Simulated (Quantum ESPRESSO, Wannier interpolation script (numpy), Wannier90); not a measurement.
# MnHg: anomalous Hall and Nernst conductivities from Wannier functions, part 3 of 3

Wanted: a Wannier model of MnHg with spin–orbit coupling, checked against the run, and its Hall response.

Quantum ESPRESSO and Wannier90; PBE, plane waves, spinors with spin–orbit coupling; Wannier interpolation.

So far. Step 2 (The state with spin–orbit coupling): The run ends ferromagnetic, in the typed pattern.

**9. Berry-phase sums**

Level of this step: Wannier interpolation of PBE plane-wave DFT on spinors with spin-orbit coupling, PseudoDojo norm-conserving fully relativistic potentials; rigid bands, intrinsic parts; majority spin along the axis (Wannier interpolation script (numpy)).

Now the model is summed over the zone. Several meshes show the convergence; the finer ones use the symmetry of the state to skip equivalent points.

A script takes Wannier90's subspace and gauge as they are, with no iterations of its own, and reads the exact spin matrices. Pairs of states closer than 0.02 eV are damped in the spin and orbital sums (the key broadening serves the optics alone). Meshes are rounded to multiples of the Wannier mesh, and the results are averaged over the point group, which imposes its zeros and equalities. The key l_leaves_out drops the listed p shells from the orbital operator. Vectors are given as (σ_yz, σ_zx, σ_xy). The axis is that of the majority spin, which the programs print as a positive magnetization (up less down electrons); the magnetic moment of electrons points against their spin, so papers that count along it give the other sign.

berry.in

```
seed = w
model = wannier90
reduce_mesh = true
fermi_energy = 16.70690
temperature = 300
threads = 4
electrons = 19
moments = 0.000 -0.000 3.929  -0.000 0.000 -0.015
meshes = 28 28 28  64 64 64  96 96 96
outer_window = 6.65 51.94
frozen_window = 6.65 19.71
l_leaves_out = 2 5  # p shells of the metals
broadening = 0.2
plane = -0.0 -0.5 -0.5  0 1 0  0 0 1
plane_points = 61
node_window = 0.2
node_mesh = 14
```

The run is started by

```console
$ python berry.py berry.in
```

Output:

```text
Wannier interpolation of Berry-phase quantities

 bands 74, functions 36, k-points 64 (4 4 4), neighbours 6
 states in the outer window: 64 to 73; frozen: 22 to 26
 subspace: Omega_I = 25.7352 A^2 [...]; least singular value of the projections 2.35e-01; [...]; share on the trial orbitals 0.9891
 total spread 44.6933 A^2
   n      centre (A)                     spread (A^2)
   1    1.6440    1.6440    1.6565     2.0247
   2    1.6440    1.6440    1.6565     1.9896
   3    1.6440    1.6440    1.6565     1.9376
   4    1.6440    1.6440    1.6565     2.0556
   5    1.6440    1.6440    1.6565     1.9372
   6    1.6440    1.6440    1.6565     2.0497
[...]
sums are averaged over 16 operations of the point group (8 with time reversal)
 Fermi level of the model for 19 electrons at 300 K: 16.6467 eV (-60 meV from the typed one)
 model ready after 10 s

 anomalous Hall conductivity at the Fermi level (S/cm)
   mesh            T = 0: yz          zx          xy    |  T: yz          zx          xy       seconds   points summed
   28   28   28          0.0         0.0        47.2  |         0.0         0.0        27.0      11.1     21952
   64   64   64          0.0         0.0        26.6  |         0.0         0.0        19.3      15.3     25920
   96   96   96          0.0         0.0        23.7  |         0.0         0.0        17.2      41.3     75712
 mesh 28 28 28: spin Hall z:xy x:yz y:zx     113.0     -21.2     -43.5; orbital     883.4     835.5     865.5; Nernst   0.000   0.000  -0.272
 mesh 64 64 64: spin Hall z:xy x:yz y:zx     110.8     -18.4     -48.7; orbital     883.2     835.8     865.9; Nernst   0.000   0.000  -0.258
 mesh 96 96 96: spin Hall z:xy x:yz y:zx     110.3     -14.7     -50.0; orbital     882.6     835.1     865.9; Nernst   0.000   0.000  -0.262
 largest part removed by the averaging on the shifted mesh 28 28 28 (noise of model and mesh): ahc 6, shc 13, ohc 6

 at the Fermi level, T = 300 K: states below 19.000, density of states 1.346 /eV a cell
 anomalous Nernst conductivity yz zx xy (A/(m K)):     0.000     0.000    -0.262
 plasma energies xx yy zz (eV):    5.865    5.865    5.686
 spin moment of the model (muB):    0.000    0.000    3.987
 orbital moment about the atoms (muB):   0.0000   0.0000   0.0116
 spin Hall conductivity ((hbar/e) S/cm); rows current, columns field
   x         0.0        0.0        0.0
             0.0        0.0      -14.7
             0.0       50.0        0.0
   y         0.0        0.0       14.7
             0.0        0.0        0.0
           -50.0        0.0        0.0
   z         0.0      110.3        0.0
          -110.3        0.0        0.0
             0.0        0.0        0.0
 orbital (atom-centred) Hall conductivity ((hbar/e) S/cm); rows current, columns field
   x         0.0        0.0        0.0
             0.0        0.0      835.1
             0.0     -865.9        0.0
   y         0.0        0.0     -835.1
             0.0        0.0        0.0
           865.9        0.0        0.0
   z         0.0      882.6        0.0
          -882.6        0.0        0.0
             0.0        0.0        0.0
[...]
curvature map on 61 x 61 points: largest |Omega| x y z (A^2)        0.0       39.4       21.9

 touching points of neighbouring bands within 0.2 eV: 26 found (3 s; the search isn't exhaustive)
    k (fractional)              lower band  E-EF (eV)  Chern number
  -0.2746  -0.0593   0.0000       19       0.162 line or unresolved
  -0.0593  -0.2746   0.0000       19       0.162 line or unresolved
  -0.2788   0.0899   0.0000       19       0.171 line or unresolved
   0.0899  -0.2788   0.0000       19       0.171 line or unresolved
   0.2954   0.1577   0.0000       19       0.166 line or unresolved
   0.1577   0.2954   0.0000       19       0.166 line or unresolved
   0.0812  -0.2774   0.0000       19       0.169 line or unresolved
  -0.2774   0.0812   0.0000       19       0.169 line or unresolved
   0.0208  -0.2718   0.0000       19       0.154 line or unresolved
  -0.2718   0.0208   0.0000       19       0.154 line or unresolved
  -0.0921   0.2791   0.0000       19       0.172 line or unresolved
   0.2791  -0.0921   0.0000       19       0.172 line or unresolved
   0.0000   0.0000  -0.2627       19       0.143       -1
   0.3065  -0.1863   0.0000       19       0.125 line or unresolved
  -0.1863   0.3065   0.0000       19       0.125 line or unresolved
   0.0908   0.2789   0.0000       19       0.172 line or unresolved
   0.2789   0.0908   0.0000       19       0.172 line or unresolved
  -0.0348   0.2725   0.0000       19       0.156 line or unresolved
   0.2725  -0.0348   0.0000       19       0.156 line or unresolved
   0.1826  -0.3049   0.0000       19       0.132 line or unresolved
  -0.3049   0.1826   0.0000       19       0.132 line or unresolved
   0.0526   0.2739   0.0000       19       0.160 line or unresolved
   0.2739   0.0526   0.0000       19       0.160 line or unresolved
  -0.2616  -0.3464   0.0000       19      -0.156 line or unresolved
  -0.3464  -0.2616   0.0000       19      -0.156 line or unresolved
   0.0000   0.0000   0.2627       19       0.143       +1

 done after 84 s
```

The job ended after 84 s (4 threads of Intel Xeon 6975P-C (Granite Rapids), shared host; peak memory 0.36 GiB; 5.1 min of CPU time).

Counting electrons on the dense mesh moves the Fermi energy by -60 meV from the typed one; the mesh and smearing of the self-consistent run and the miss of the model all enter. All sums of the script use the moved value.

The model follows the run's bands within 1.5 eV of the Fermi energy to 11 meV r.m.s. and 58 meV at worst, inside the 50 and 400 meV that were set as limits.

On the meshes from coarse to fine the Hall conductivity along the spin axis at 300 K reads 27, 19 and 17 S/cm. The value is small, and the last step changes it by about 2.

On the meshes from coarse to fine the spin Hall component z:xy at 300 K reads 113, 111 and 110 (hbar/e) S/cm. The last step changes it by under 1 %, so at the Fermi energy the sum has settled for this model.

T = 300 K, mesh [96, 96, 96]. Anomalous Hall conductivity, xy against shift of the Fermi energy, zero at the neutral filling:

```tsv
shift of the Fermi energy (eV)	anomalous Hall conductivity, xy (S/cm)
-1.50	-149
-1.25	-256
-1.00	-262
-0.75	-412
-0.50	-267
-0.25	-112
0.00	17.2
0.25	-60
0.50	-272
0.75	34.2
1.00	130
1.25	-229
1.50	284
```

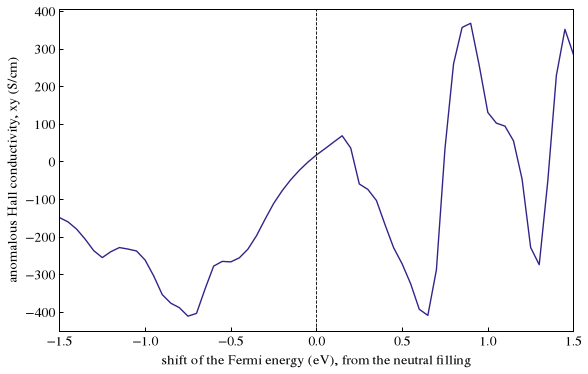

Anomalous Hall conductivity, xy against shift of the Fermi energy.

T = 300 K, mesh [96, 96, 96]. Spin Hall conductivity, z:xy against shift of the Fermi energy, zero at the neutral filling:

```tsv
shift of the Fermi energy (eV)	spin Hall conductivity, z:xy ((hbar/e) S/cm)
-1.4	211
-1.2	143
-1.0	128
-0.8	163
-0.6	171
-0.4	165
-0.2	139
0.0	110
0.2	39.3
0.4	-97.3
0.6	-261
0.8	-168
1.0	-138
1.2	15.9
1.4	-42.2
```

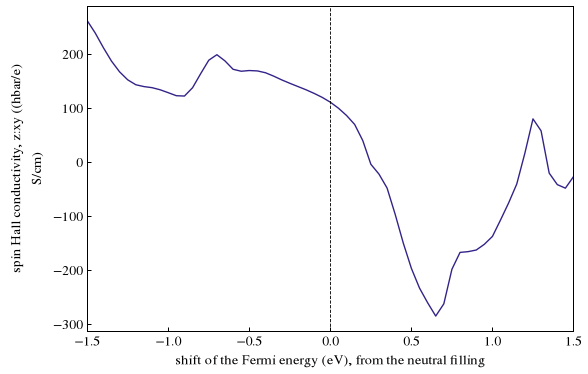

Spin Hall conductivity, z:xy against shift of the Fermi energy.

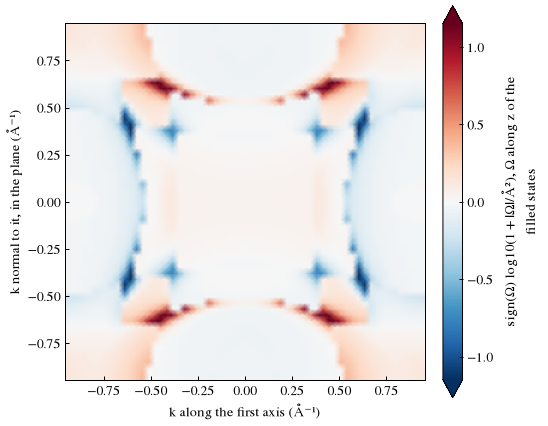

Sign(Ω) log10(1 + |Ω|/Å²), Ω along z of the filled states over k along [0.0, 1.0, 0.0] and k along [0.0, 0.0, 1.0].

Touching points found near the Fermi energy:

```tsv
k1	k2	k3	lower band of the model	E - EF (eV)	Chern number (0: line or unresolved)
-0.2746	-0.0593	0	19	0.162	0
-0.0593	-0.2746	0	19	0.162	0
-0.2788	0.0899	0	19	0.171	0
0.0899	-0.2788	0	19	0.171	0
0.2954	0.1577	0	19	0.166	0
0.1577	0.2954	0	19	0.166	0
0.0812	-0.2774	0	19	0.169	0
-0.2774	0.0812	0	19	0.169	0
0.0208	-0.2718	0	19	0.154	0
-0.2718	0.0208	0	19	0.154	0
-0.0921	0.2791	0	19	0.172	0
0.2791	-0.0921	0	19	0.172	0
0	0	-0.2627	19	0.143	-1
0.3065	-0.1863	0	19	0.125	0
-0.1863	0.3065	0	19	0.125	0
0.0908	0.2789	0	19	0.172	0
0.2789	0.0908	0	19	0.172	0
-0.0348	0.2725	0	19	0.156	0
0.2725	-0.0348	0	19	0.156	0
0.1826	-0.3049	0	19	0.132	0
-0.3049	0.1826	0	19	0.132	0
0.0526	0.2739	0	19	0.16	0
0.2739	0.0526	0	19	0.16	0
-0.2616	-0.3464	0	19	-0.156	0
-0.3464	-0.2616	0	19	-0.156	0
0	0	0.2627	19	0.143	1
```

**10. Spin Hall conductivity by postw90**

postw90 gives one component by its own formula, as a check of size and sign.

w.win

```
(the same file with)
berry = true
berry_task = shc
shc_method = qiao
berry_kmesh = 20 20 20
shc_alpha = 1
shc_beta = 2
shc_gamma = 3
kubo_adpt_smr = false
kubo_smr_fixed_en_width = 0.02
fermi_energy_min = 15.7069
fermi_energy_max = 17.7069
fermi_energy_step = 0.1
```

The run is started by

```console
$ OMP_NUM_THREADS=1 mpirun -n 4 postw90.x w > shc.out
```

Output:

```text
[excerpt: banners, tables of k-points and intermediate centres left out]
                                    SYSTEM
                                    ------
                              Lattice Vectors (Ang)
                    a_1     3.288000   0.000000   0.000000
                    a_2     0.000000   3.288000   0.000000
                    a_3     0.000000   0.000000   3.313000
                   Unit Cell Volume:      35.81666  (Ang^3)
                        Reciprocal-Space Vectors (Ang^-1)
                    b_1     1.910944   0.000000   0.000000
                    b_2     0.000000   1.910944   0.000000
                    b_3     0.000000   0.000000   1.896524
 *----------------------------------------------------------------------------*
 |   Site       Fractional Coordinate          Cartesian Coordinate (Ang)     |
 +----------------------------------------------------------------------------+
 | mn   1   0.50000   0.50000   0.50000   |    1.64400   1.64400   1.65650    |
 | hg   1   0.00000   0.00000   0.00000   |    0.00000   0.00000   0.00000    |
 *----------------------------------------------------------------------------*
 *-------------------------------- POSTW90 -----------------------------------*
 |  Number of Wannier Functions               :                36             |
 |  Number of electrons per state             :                 1             |
 |  Scissor shift applied to conduction bands :             0.000             |
 |  Number of valence bands                   :       not defined             |
 |  Fermi energy     :      21 steps from   15.707 to   17.707 eV             |
 |  Output verbosity (1=low, 5=high)          :                 1             |
 |  Timing Level (1=low, 5=high)              :                 1             |
[... cut ...]
 +----------------------------------------------------------------------------+
 | Completeness relation is fully satisfied [Eq. (B1), PRB 56, 12847 (1997)]  |
 +----------------------------------------------------------------------------+
 |                  b_k Vectors (Ang^-1) and Weights (Ang^2)                  |
 |                  ----------------------------------------                  |
 |            No.         b_k(x)      b_k(y)      b_k(z)        w_b           |
 |            ---        --------------------------------     --------        |
 +----------------------------------------------------------------------------+
 |                           b_k Directions (Ang^-1)                          |
 |                           -----------------------                          |
 |            No.           x           y           z                         |
 |            ---        --------------------------------                     |
 +----------------------------------------------------------------------------+
 Reading restart information from file w.chk :
 written on   at 21:58:50 ... done
 Reading overlaps from w.mmn in get_AA_R
 Reading spin matrices from w.spn in get_SS_R : Created
 Reading spin matrices from w.spn in get_SHC_R : Created
 Reading overlaps from w.mmn in get_SHC_R
 Properties calculated in module  b e r r y
   * Spin Hall Conductivity
     Qiao's SHC (Phys.Rev.B 98.214402)
     Fermi energy scan
 Calculation started
   k-points       wall      diff
 Interpolation grid: 20 20 20
 Using fixed smearing
       fixed smearing width    0.020 eV
 Output data files related to Spin Hall conductivity:
   * w-shc-fermiscan.dat
 All done: postw90 exiting
```

T = 0 K, mesh [20, 20, 20]. Spin Hall conductivity, z:xy against shift of the Fermi energy, zero at the Fermi energy typed for the model:

```tsv
shift of the Fermi energy (eV)	spin Hall conductivity, z:xy ((hbar/e) S/cm)
-1.000	404
-0.900	243
-0.800	176
-0.700	280
-0.600	373
-0.500	88.5
-0.400	118
-0.300	264
-0.200	104
-0.100	61.3
0.000	496
0.100	-7.7
0.200	-156
0.300	-51.2
0.400	-40.8
0.500	-276
0.600	-387
0.700	-193
0.800	-250
0.900	-106
1.000	-97.1
```

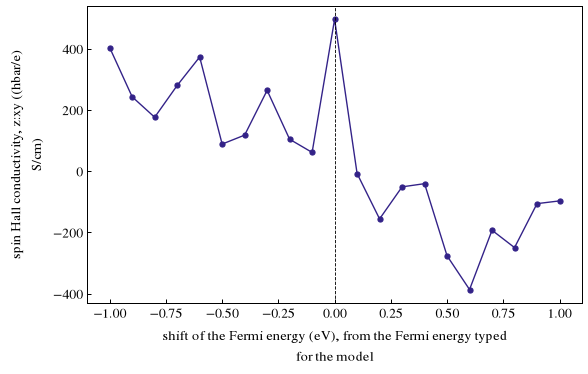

Spin Hall conductivity, z:xy against shift of the Fermi energy.

The scan is centred on the Fermi energy typed for the model. At zero temperature and on this coarse mesh it is a rough check: at zero shift it gives 496, and the dense sum at 300 K gave 110 for this component, at a Fermi energy moved by -60 meV.

**11. Summary of results**

* state: ferromagnetic
* anomalous Hall conductivity at 300 K (yz, zx, xy): 0, 0, 17 S/cm
* anomalous Nernst conductivity at 300 K: 0, 0, -0.26 A/(m K), in doubt
* spin Hall conductivity z:xy (spin:current,field) at 300 K: 110 (hbar/e) S/cm
* Wannier functions: 36, miss along the path 11 meV r.m.s. near the Fermi energy

**Reading.** At 300 K the intrinsic Hall conductivity along the spin axis is 17 S/cm. The spin Hall conductivity z:xy is 110 (hbar/e) S/cm. Within ±1.0 eV this spin Hall component is largest in size, about -286, with the Fermi energy shifted by 0.65 eV, and it changes sign in that range; away from zero shift the mesh wasn't checked. In doubt: the Nernst value (not checked against a second model). A shift of the Fermi energy by ±0.1 eV moves the largest component between -23.7 and 51.2 S/cm, so doping, disorder or another functional can change it much. The curvature on the map reaches about 22 Å². The search found 2 touching points with a Chern number within 0.2 eV of the Fermi energy; their charges sum to +0. In the results only the spin Hall component with the spin along the moments is given; where spin–orbit splittings are small, it also hangs on the damping of close pairs (0.02 eV here). Only the intrinsic part is computed; wherever there are carriers, scattering adds side-jump and skew parts of either sign. The typed magnetic state was kept; it was not shown to be the lowest, and a real sample may order otherwise.

[Logs and program files are shortened in this print: banners, set-up blocks, solver, clock and traceback lines can be left out without a mark of their own.]

[Logs are printed without paths, hosts, clocks, repeated set-up lines and the standing remarks that a program may print on its own settings, such as how far it seeks lower states.]

[Hosts, paths, dates, database ids (printed as entryN), source tags and the programs' standing remarks are cut or masked in the printed files.]

[Where a cell is said to come from a database of computed structures, the database is the Materials Project.]

[Lattice constants of own cells that a recipe calls measured were typed without a cited source.]

[This study's Quantum ESPRESSO runs used version 7.5.]
